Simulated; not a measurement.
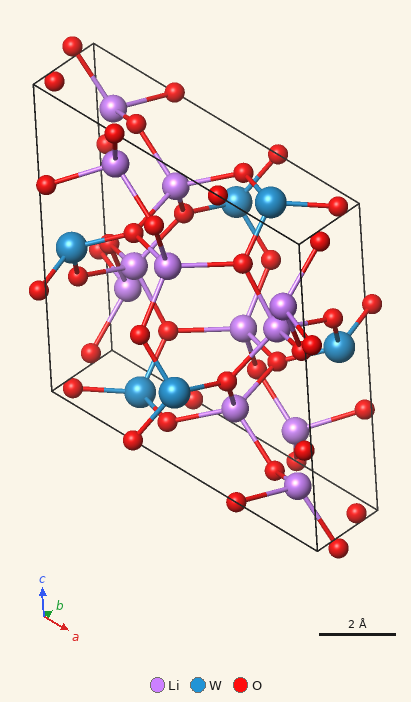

Figure 1. The starting structure (ball-and-stick view of the cell of the calculation, seen slightly off an axis). Near neighbours in the crystal (not all of them lie inside the picture): Li has 4 O at 1.94 to 1.99 Å; W has 4 O at 1.78 to 1.79 Å; O has 2 Li at 1.94 to 1.99 Å and 1 W at 1.78 to 1.79 Å.

## Geometry relaxation, with input and output: Li2WO4 (part 1 of 3)

Li2WO4 (R-3, 42 atoms in the cell), computed with DFT PBEsol, scalar-relativistic, plane waves, PAW, no spin polarisation.

The structure derives from a Materials Project entry.

The input
```yaml
crystal:
  lattice:
    - [7.193749063, 4.153312958, 3.1965473822]
    - [-7.193749063, 4.153312958, 3.1965473822]
    - [0.0, -8.306625916, 3.1965473821]
  atoms:
    - { symbol: Li, position: [0.8706012057, 0.2758295233, 0.1081437457] }
    - { symbol: Li, position: [0.8918562543, 0.1293987943, 0.7241704767] }
    - { symbol: Li, position: [0.5676503882, 0.797726483, 0.3938148484] }
    - { symbol: Li, position: [0.4323496118, 0.202273517, 0.6061851516] }
    - { symbol: Li, position: [0.3938148484, 0.5676503882, 0.797726483] }
    - { symbol: Li, position: [0.7241704767, 0.8918562543, 0.1293987943] }
    - { symbol: Li, position: [0.202273517, 0.6061851516, 0.4323496118] }
    - { symbol: Li, position: [0.1081437457, 0.8706012057, 0.2758295233] }
    - { symbol: Li, position: [0.2758295233, 0.1081437457, 0.8706012057] }
    - { symbol: Li, position: [0.797726483, 0.3938148484, 0.5676503882] }
    - { symbol: Li, position: [0.6061851516, 0.4323496118, 0.202273517] }
    - { symbol: Li, position: [0.1293987943, 0.7241704767, 0.8918562543] }
    - { symbol: W, position: [0.4656864566, 0.0548795053, 0.2309807157] }
    - { symbol: W, position: [0.0548795053, 0.2309807157, 0.4656864566] }
    - { symbol: W, position: [0.2309807157, 0.4656864566, 0.0548795053] }
    - { symbol: W, position: [0.5343135434, 0.9451204947, 0.7690192843] }
    - { symbol: W, position: [0.7690192843, 0.5343135434, 0.9451204947] }
    - { symbol: W, position: [0.9451204947, 0.7690192843, 0.5343135434] }
    - { symbol: O, position: [0.0284966326, 0.9933218999, 0.6876349285] }
    - { symbol: O, position: [0.3175454058, 0.6187166809, 0.2791335107] }
    - { symbol: O, position: [0.9715033674, 0.0066781001, 0.3123650715] }
    - { symbol: O, position: [0.9587072789, 0.6402447098, 0.6522448408] }
    - { symbol: O, position: [0.6187166809, 0.2791335107, 0.3175454058] }
    - { symbol: O, position: [0.4196516339, 0.0757958409, 0.7494342698] }
    - { symbol: O, position: [0.7494342698, 0.4196516339, 0.0757958409] }
    - { symbol: O, position: [0.6522448408, 0.9587072789, 0.6402447098] }
    - { symbol: O, position: [0.0066781001, 0.3123650715, 0.9715033674] }
    - { symbol: O, position: [0.3597552902, 0.3477551592, 0.0412927211] }
    - { symbol: O, position: [0.3812833191, 0.7208664893, 0.6824545942] }
    - { symbol: O, position: [0.3477551592, 0.0412927211, 0.3597552902] }
    - { symbol: O, position: [0.7208664893, 0.6824545942, 0.3812833191] }
    - { symbol: O, position: [0.0757958409, 0.7494342698, 0.4196516339] }
    - { symbol: O, position: [0.2791335107, 0.3175454058, 0.6187166809] }
    - { symbol: O, position: [0.9242041591, 0.2505657302, 0.5803483661] }
    - { symbol: O, position: [0.6402447098, 0.6522448408, 0.9587072789] }
    - { symbol: O, position: [0.0412927211, 0.3597552902, 0.3477551592] }
    - { symbol: O, position: [0.6876349285, 0.0284966326, 0.9933218999] }
    - { symbol: O, position: [0.2505657302, 0.5803483661, 0.9242041591] }
    - { symbol: O, position: [0.5803483661, 0.9242041591, 0.2505657302] }
    - { symbol: O, position: [0.6824545942, 0.3812833191, 0.7208664893] }
    - { symbol: O, position: [0.9933218999, 0.6876349285, 0.0284966326] }
    - { symbol: O, position: [0.3123650715, 0.9715033674, 0.0066781001] }
basis:
  ecutwfc: 420
kpoints:
  mp_grid: { grid: [3, 3, 3] }
hamiltonian:
  xc: pbesol
scf:
  occupations: { method: gaussian, width: 0.02 }
output:
  forces: true
  stress: true
  eigenvalues: true
relax:
  adjacent_minimum: "off"
  f_tol: 0.005
  max_steps: 80
  cell: { stress_tol: 0.05 }
```

Hardware: 8 threads of Intel Xeon @ 2.50GHz (Skylake/Cascade Lake), 64 GiB of memory available, shared host.

Launch command:
```bash
dft run input.yaml --threads 8 --pin off --max-ram 22528MiB --backend cpu --events-out ev --progress --plain --runs-dir out
```

What the program printed
```
Engine: dft, x86_64-unknown-linux-gnu
Pseudopotentials: kind: paw
Pseudopotential: Li, paw, valence charge 3, recommended cutoff 420 eV (normal), Li.paw
Pseudopotential: W, paw, valence charge 14, recommended cutoff 420 eV (normal), W.paw
Pseudopotential: O, paw, valence charge 6, recommended cutoff 420 eV (normal), O.paw
Functional definition: PBEsol
  exchange = pbesol_x
  correlation = pbesol_c
Crystal: 42 atoms, lattice volume = 573.037 Å³
Basis set: ecut = 420 eV, 11207 PW (Γ), exchange–correlation on 120×120×120 points (8 copies of the dense FFT grid, shifted against one another)
Bands: 174, of which v1, the nominal top of the filled ones, is band 132 counted from 1 (131 counted from 0)
Symmetry: 6 space group operations
Space group: R-3 (ITA 148), of the structure as read, at distance tolerance 8.3e-5 Å
k-points: 6 of 27
Non-local potential: Li, projectors of the file, l = 0: 3, l = 1: 2, l = 2: 1
Non-local potential: W, projectors of the file, l = 0: 3, l = 1: 2, l = 2: 2, l = 3: 1
Non-local potential: O, projectors of the file, l = 0: 2, l = 1: 2, l = 2: 1
PAW form: soft (Blöchl's): semilocal exchange-correlation on the pseudo side does not see the compensation charge
PAW frozen core: W, regenerated for the run's functional, and the local potential with it (the file was generated under x = pbe(κ = 0.804, μ = 0.2195149727645171), c = pbe(β = 0.06672455060314922))
PAW frozen core: O, regenerated for the run's functional, and the local potential with it (the file was generated under x = pbe(κ = 0.804, μ = 0.2195149727645171), c = pbe(β = 0.06672455060314922))
PAW one-centre angular grid: Li, 110 points (default); XC on 64 Gauss nodes
PAW one-centre angular grid: W, 590 points (default); XC on 64 Gauss nodes
PAW one-centre angular grid: O, 110 points (default); XC on 64 Gauss nodes
Initial density: superposition of atomic densities (neutral atoms: chi_scale 0, normalization atom), corrected by the library's trained network
Initial wavefunctions: pseudopotential atomic-orbital guess
Functional: x = pbesol(κ = 0.804, μ = 0.12345679012345678), c = pbesol(β = 0.046)
SCF iter   1: F=—  HF=-77470.301071 eV  |F-HF|=—  |Δ(HF+E_count)|=         —  Δρ=1.43e-2  dr2=1.12e0  ethr=1.77e-3  ⟨swp⟩=6.2  Hψ=4033  notcnv=0  defer=80
preconditioner: auto → Resta (q_TF=auto, 2.398 Å⁻¹)  ε∞=4.1  [insulator: Δε(μ)=4.993 eV  Ē_g=12.212 eV  σ=0.020 eV  W_gap=1.00  n_scr=134 (ndim 8)  ℏωp=21.5 eV  f_vac=0.140  D(μ)=0.00/eV (n_scr^D=0)  ε∞_Penn≈4.1]
SCF iter   2: F=—  HF=-77470.096225 eV  |F-HF|=—  |Δ(HF+E_count)|=   2.05e-1  Δρ=5.56e-3  dr2=1.84e-1  ethr=4.24e-4  ⟨swp⟩=2.0  Hψ=1733  notcnv=0  defer=177
SCF iter   3: F=—  HF=-77470.059208 eV  |F-HF|=—  |Δ(HF+E_count)|=   3.70e-2  Δρ=1.13e-3  dr2=6.50e-3  ethr=6.98e-5  ⟨swp⟩=2.0  Hψ=1374  notcnv=0  defer=177
SCF iter   4: F=—  HF=-77470.059275 eV  |F-HF|=—  |Δ(HF+E_count)|=   6.72e-5  Δρ=2.41e-4  dr2=4.01e-4  ethr=2.46e-6  ⟨swp⟩=2.0  Hψ=1680  notcnv=0  defer=177
SCF iter   5: F=—  HF=-77470.059590 eV  |F-HF|=—  |Δ(HF+E_count)|=   3.15e-4  Δρ=2.95e-4  dr2=4.86e-4  ethr=1.52e-7  ⟨swp⟩=2.0  Hψ=1456  notcnv=0  defer=177
SCF iter   6: F=—  HF=-77470.059528 eV  |F-HF|=—  |Δ(HF+E_count)|=   6.18e-5  Δρ=3.84e-5  dr2=1.28e-5  ethr=1.52e-7  ⟨swp⟩=2.2  Hψ=1368  notcnv=0  defer=177
SCF iter   7: F=—  HF=-77470.060032 eV  |F-HF|=—  |Δ(HF+E_count)|=   5.04e-4  Δρ=1.31e-5  dr2=1.31e-6  ethr=4.84e-9  ⟨swp⟩=2.0  Hψ=1623  notcnv=0  defer=177
SCF iter   8: F=—  HF=-77470.060032 eV  |F-HF|=—  |Δ(HF+E_count)|=   8.91e-7  Δρ=6.44e-6  dr2=2.88e-7  ethr=4.97e-10  ⟨swp⟩=2.0  Hψ=1373  notcnv=0  defer=177
SCF iter   9: F=—  HF=-77470.060033 eV  |F-HF|=—  |Δ(HF+E_count)|=   1.51e-7  Δρ=7.69e-6  dr2=3.20e-7  ethr=3.79e-11  ⟨swp⟩=12.0  Hψ=4889  notcnv=0
SCF iter  10: F=-77470.060033 eV  HF=-77470.060033 eV  |F-HF|=1.51e-9  |Δ(HF+E_count)|=   3.18e-8  Δρ=2.08e-6  dr2=2.97e-8  ethr=3.79e-11  ⟨swp⟩=3.0  Hψ=3156  notcnv=0
SCF 1 converged in 10 iterations: F = -77470.060033 eV  dr2 = 2.97e-8
  greatest PAW one-centre occupation: 1.000 electrons in one spin orbital (limit 2), on the Li atom at site 7 (counted from 0), in its partial waves of l = 0
relax step   1: F+E_penalty+E_count = -77470.06003255 eV  Δ(F+E_penalty+E_count) = +0.000e0 eV  max|allowed force component| = 1.301e-2 eV/Å  Δτ_max = 0.0000 Å  P = -0.238 GPa  Ω = 573.037 Å³  (10 SCF iters, dr2 threshold 1.00e-7 eV, accepted)
Crystal: 42 atoms, lattice volume = 571.719 Å³
Basis set: ecut = 420 eV, 11165 PW (Γ), exchange–correlation on 120×120×120 points (8 copies of the dense FFT grid, shifted against one another)
Initial density: handed on by an earlier stage of this run
Initial wavefunctions: those handed on with the density
iter 1 solved again at ethr=4.84e-7 eV; its pass at ethr=3.10e-3 eV (dr2=1.28e-3 eV) is discarded
SCF iter   1: F=—  HF=-77470.065839 eV  |F-HF|=—  |Δ(HF+E_count)|=         —  Δρ=5.98e-4  dr2=1.21e-3  ethr=4.84e-7  ⟨swp⟩=3.0  Hψ=4492  notcnv=0
preconditioner: auto → Resta (q_TF=auto, 2.399 Å⁻¹)  ε∞=4.0  [insulator: Δε(μ)=5.164 eV  Ē_g=12.334 eV  σ=0.020 eV  W_gap=1.00  n_scr=134 (ndim 8)  ℏωp=21.5 eV  f_vac=0.133  D(μ)=0.00/eV (n_scr^D=0)  ε∞_Penn≈4.0]
SCF iter   2: F=—  HF=-77470.065702 eV  |F-HF|=—  |Δ(HF+E_count)|=   1.36e-4  Δρ=3.13e-4  dr2=2.87e-4  ethr=4.57e-7  ⟨swp⟩=3.0  Hψ=1784  notcnv=0
SCF iter   3: F=—  HF=-77470.065705 eV  |F-HF|=—  |Δ(HF+E_count)|=   2.39e-6  Δρ=1.59e-4  dr2=1.02e-4  ethr=1.09e-7  ⟨swp⟩=2.8  Hψ=1630  notcnv=0
SCF iter   4: F=—  HF=-77470.066200 eV  |F-HF|=—  |Δ(HF+E_count)|=   4.95e-4  Δρ=2.34e-5  dr2=3.56e-6  ethr=3.87e-8  ⟨swp⟩=2.0  Hψ=1764  notcnv=0
SCF iter   5: F=—  HF=-77470.066202 eV  |F-HF|=—  |Δ(HF+E_count)|=   2.39e-6  Δρ=1.65e-5  dr2=1.66e-6  ethr=1.35e-9  ⟨swp⟩=2.0  Hψ=1474  notcnv=0
SCF iter   6: F=—  HF=-77470.066202 eV  |F-HF|=—  |Δ(HF+E_count)|=   3.27e-8  Δρ=6.70e-6  dr2=3.22e-7  ethr=6.28e-10  ⟨swp⟩=2.0  Hψ=1474  notcnv=0
SCF iter   7: F=-77470.066203 eV  HF=-77470.066203 eV  |F-HF|=4.95e-8  |Δ(HF+E_count)|=   1.79e-7  Δρ=1.70e-6  dr2=3.40e-8  ethr=5.69e-11  ⟨swp⟩=4.3  Hψ=3122  notcnv=0
SCF 2 converged in 7 iterations: F = -77470.066203 eV  dr2 = 3.40e-8
  greatest PAW one-centre occupation: 1.000 electrons in one spin orbital (limit 2), on the Li atom at site 11 (counted from 0), in its partial waves of l = 0
relax step   2: F+E_penalty+E_count = -77470.06620261 eV  Δ(F+E_penalty+E_count) = -6.170e-3 eV  max|allowed force component| = 1.610e-2 eV/Å  Δτ_max = 0.0046 Å  P = -0.075 GPa  Ω = 571.719 Å³  energy of the carried Pulay correction = +4.349e-3 eV  (7 SCF iters, dr2 threshold 1.50e-7 eV, accepted)
Crystal: 42 atoms, lattice volume = 569.888 Å³
Basis set: ecut = 420 eV, 11087 PW (Γ), exchange–correlation on 120×120×120 points (8 copies of the dense FFT grid, shifted against one another)
iter 1 solved again at ethr=1.52e-6 eV; its pass at ethr=3.10e-3 eV (dr2=4.02e-3 eV) is discarded
SCF iter   1: F=—  HF=-77470.073567 eV  |F-HF|=—  |Δ(HF+E_count)|=         —  Δρ=1.08e-3  dr2=4.06e-3  ethr=1.52e-6  ⟨swp⟩=2.5  Hψ=3971  notcnv=0
preconditioner: auto → Resta (q_TF=auto, 2.400 Å⁻¹)  ε∞=4.1  [insulator: Δε(μ)=5.160 eV  Ē_g=12.341 eV  σ=0.020 eV  W_gap=1.00  n_scr=134 (ndim 8)  ℏωp=21.6 eV  f_vac=0.132  D(μ)=0.00/eV (n_scr^D=0)  ε∞_Penn≈4.1]
SCF iter   2: F=—  HF=-77470.073072 eV  |F-HF|=—  |Δ(HF+E_count)|=   4.95e-4  Δρ=5.84e-4  dr2=9.97e-4  ethr=1.52e-6  ⟨swp⟩=2.2  Hψ=1577  notcnv=0
SCF iter   3: F=—  HF=-77470.073009 eV  |F-HF|=—  |Δ(HF+E_count)|=   6.31e-5  Δρ=2.84e-4  dr2=3.43e-4  ethr=3.78e-7  ⟨swp⟩=3.0  Hψ=1614  notcnv=0
SCF iter   4: F=—  HF=-77470.072981 eV  |F-HF|=—  |Δ(HF+E_count)|=   2.82e-5  Δρ=4.06e-5  dr2=1.00e-5  ethr=1.30e-7  ⟨swp⟩=2.0  Hψ=1603  notcnv=0
SCF iter   5: F=—  HF=-77470.073563 eV  |F-HF|=—  |Δ(HF+E_count)|=   5.82e-4  Δρ=3.55e-5  dr2=7.50e-6  ethr=3.80e-9  ⟨swp⟩=2.0  Hψ=1800  notcnv=0
SCF iter   6: F=—  HF=-77470.073563 eV  |F-HF|=—  |Δ(HF+E_count)|=   5.29e-7  Δρ=1.13e-5  dr2=9.06e-7  ethr=2.84e-9  ⟨swp⟩=2.0  Hψ=1511  notcnv=0
SCF iter   7: F=—  HF=-77470.073563 eV  |F-HF|=—  |Δ(HF+E_count)|=   5.17e-7  Δρ=2.47e-6  dr2=7.85e-8  ethr=3.43e-10  ⟨swp⟩=2.0  Hψ=1465  notcnv=0
SCF iter   8: F=-77470.073563 eV  HF=-77470.073563 eV  |F-HF|=1.41e-8  |Δ(HF+E_count)|=   1.40e-7  Δρ=1.31e-6  dr2=1.50e-8  ethr=6.14e-12  ⟨swp⟩=5.3  Hψ=3731  notcnv=0
SCF 3 converged in 8 iterations: F = -77470.073563 eV  dr2 = 1.50e-8
  greatest PAW one-centre occupation: 1.000 electrons in one spin orbital (limit 2), on the Li atom at site 10 (counted from 0), in its partial waves of l = 0
relax step   3: F+E_penalty+E_count = -77470.07356329 eV  Δ(F+E_penalty+E_count) = -7.361e-3 eV  max|allowed force component| = 8.028e-3 eV/Å  Δτ_max = 0.0099 Å  P = +0.020 GPa  Ω = 569.888 Å³  energy of the carried Pulay correction = +1.041e-2 eV  (8 SCF iters, dr2 threshold 1.62e-8 eV, accepted)
Crystal: 42 atoms, lattice volume = 569.860 Å³
iter 1 solved again at ethr=8.71e-8 eV; its pass at ethr=3.10e-3 eV (dr2=2.30e-4 eV) is discarded
SCF iter   1: F=—  HF=-77470.073178 eV  |F-HF|=—  |Δ(HF+E_count)|=         —  Δρ=3.05e-4  dr2=2.36e-4  ethr=8.71e-8  ⟨swp⟩=2.5  Hψ=3496  notcnv=0
preconditioner: auto → Resta (q_TF=auto, 2.400 Å⁻¹)  ε∞=4.1  [insulator: Δε(μ)=5.153 eV  Ē_g=12.338 eV  σ=0.020 eV  W_gap=1.00  n_scr=134 (ndim 8)  ℏωp=21.6 eV  f_vac=0.133  D(μ)=0.00/eV (n_scr^D=0)  ε∞_Penn≈4.1]
SCF iter   2: F=—  HF=-77470.073186 eV  |F-HF|=—  |Δ(HF+E_count)|=   7.70e-6  Δρ=1.65e-4  dr2=7.25e-5  ethr=8.71e-8  ⟨swp⟩=1.0  Hψ=1044  notcnv=0
SCF iter   3: F=—  HF=-77470.073079 eV  |F-HF|=—  |Δ(HF+E_count)|=   1.07e-4  Δρ=1.01e-4  dr2=5.57e-5  ethr=2.75e-8  ⟨swp⟩=2.0  Hψ=1553  notcnv=0
SCF iter   4: F=—  HF=-77470.073070 eV  |F-HF|=—  |Δ(HF+E_count)|=   9.25e-6  Δρ=1.37e-5  dr2=7.94e-7  ethr=2.11e-8  ⟨swp⟩=2.0  Hψ=1288  notcnv=0
SCF iter   5: F=—  HF=-77470.073746 eV  |F-HF|=—  |Δ(HF+E_count)|=   6.76e-4  Δρ=3.75e-6  dr2=8.58e-8  ethr=3.01e-10  ⟨swp⟩=2.0  Hψ=1506  notcnv=0
SCF iter   6: F=—  HF=-77470.073746 eV  |F-HF|=—  |Δ(HF+E_count)|=   6.52e-8  Δρ=4.32e-6  dr2=1.02e-7  ethr=3.25e-11  ⟨swp⟩=2.0  Hψ=1620  notcnv=0
SCF iter   7: F=-77470.073746 eV  HF=-77470.073746 eV  |F-HF|=5.88e-9  |Δ(HF+E_count)|=   1.06e-8  Δρ=5.99e-7  dr2=2.63e-9  ethr=1.53e-12  ⟨swp⟩=3.0  Hψ=3864  notcnv=0
SCF 4 converged in 7 iterations: F = -77470.073746 eV  dr2 = 2.63e-9
relax step   4: F+E_penalty+E_count = -77470.07374623 eV  Δ(F+E_penalty+E_count) = -1.829e-4 eV  max|allowed force component| = 3.013e-3 eV/Å  Δτ_max = 0.0033 Å  P = +0.013 GPa  Ω = 569.860 Å³  energy of the carried Pulay correction = +1.050e-2 eV  (7 SCF iters, dr2 threshold 4.03e-9 eV, accepted)
Initial wavefunctions: pseudopotential atomic-orbital guess (no wavefunctions were taken with the density)
iter 1 solved again at ethr=2.31e-8 eV; its pass at ethr=3.10e-3 eV (dr2=6.10e-5 eV) is discarded
SCF iter   1: F=—  HF=-77470.061665 eV  |F-HF|=—  |Δ(HF+E_count)|=         —  Δρ=4.86e-5  dr2=2.06e-6  ethr=2.31e-8  ⟨swp⟩=4.0  Hψ=7742  notcnv=0
SCF iter   2: F=—  HF=-77470.062245 eV  |F-HF|=—  |Δ(HF+E_count)|=   5.80e-4  Δρ=2.34e-5  dr2=7.54e-7  ethr=7.78e-10  ⟨swp⟩=2.0  Hψ=1800  notcnv=0
SCF iter   3: F=—  HF=-77470.062246 eV  |F-HF|=—  |Δ(HF+E_count)|=   6.31e-7  Δρ=1.09e-5  dr2=1.20e-7  ethr=2.85e-10  ⟨swp⟩=2.2  Hψ=1595  notcnv=0
SCF iter   4: F=—  HF=-77470.062246 eV  |F-HF|=—  |Δ(HF+E_count)|=   1.79e-7  Δρ=1.04e-6  dr2=1.66e-9  ethr=4.56e-11  ⟨swp⟩=2.0  Hψ=1584  notcnv=0
SCF iter   5: F=-77470.062246 eV  HF=-77470.062246 eV  |F-HF|=2.91e-11  |Δ(HF+E_count)|=   2.56e-9  Δρ=2.43e-7  dr2=3.14e-10  ethr=1.00e-12  ⟨swp⟩=5.2  Hψ=3454  notcnv=0
SCF 5 converged in 5 iterations: F = -77470.062246 eV  dr2 = 3.14e-10
  greatest PAW one-centre occupation: 1.000 electrons in one spin orbital (limit 2), on the Li atom at site 9 (counted from 0), in its partial waves of l = 0
relax step   5: F+E_penalty+E_count = -77470.06224620 eV  Δ(F+E_penalty+E_count) = +1.150e-2 eV  max|allowed force component| = 2.998e-3 eV/Å  Δτ_max = 0.0000 Å  P = -0.018 GPa  Ω = 569.860 Å³  stress off target by 1.85e-2 GPa  SCF on the basis re-selected at this cell (its energy is not comparable with the rows above)  (5 SCF iters)
```

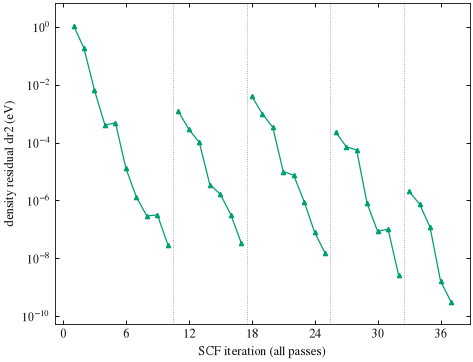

Figure 2. Convergence of the self-consistent field: density residual dr2 against the SCF iteration. The dotted lines part the SCF passes of the relaxation: geometry steps, rejected trials and re-solves on a re-selected basis. The 5 passes take 5 to 10 iterations each, 37 in all.

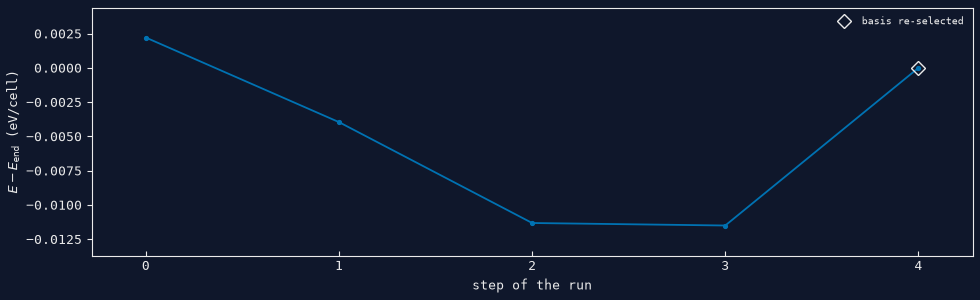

Figure 3. Progress of the relaxation, step by step (the first geometry is step 0 here and step 1 in the log).

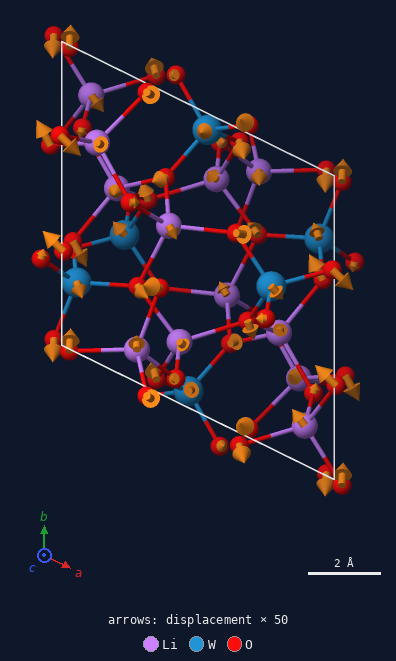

Figure 4. The starting structure with the displacements as orange arrows, magnified 50 times (ball-and-stick view of the cell of the calculation, with bonded neighbours outside it, along the c axis). The largest moves relative to the cell, 0.017 Å, are those of 12 atoms (O19, O21, O22, O26 and others). Largest moves by element: O 0.017 Å, Li 0.012 Å, W 0.011 Å. The drawn cell changes as follows: a = b = c 8.900 → 8.884 Å (−0.2 %); the volume changes by −0.6 %. Among the contacts that change: Li10–O23 1.993 → 1.986 Å, Li12–O22 1.938 → 1.933 Å, Li10–O34 1.948 → 1.944 Å, Li10–O40 1.951 → 1.946 Å. The space group stays R-3 (No. 148). Over 3 geometry steps the energy falls by 13.7 meV per cell of the calculation. Largest force component: 0.013 eV/Å at the start, 0.003 eV/Å at the end. Pressure: −0.24 GPa at the start and −0.02 GPa at the end. A last SCF at the same geometry on a re-selected plane-wave basis shifts the energy by +11.5 meV per cell of the calculation. (Atoms are counted from 1 in the order of the input.)

Timing: the PBEsol cell relaxation behind this (42 atoms in its input) needed 36 s of wall time on 8 threads of Intel Xeon Platinum 8259CL (Skylake/Cascade Lake). The machine was shared, so the time is rough. The program was a development build.
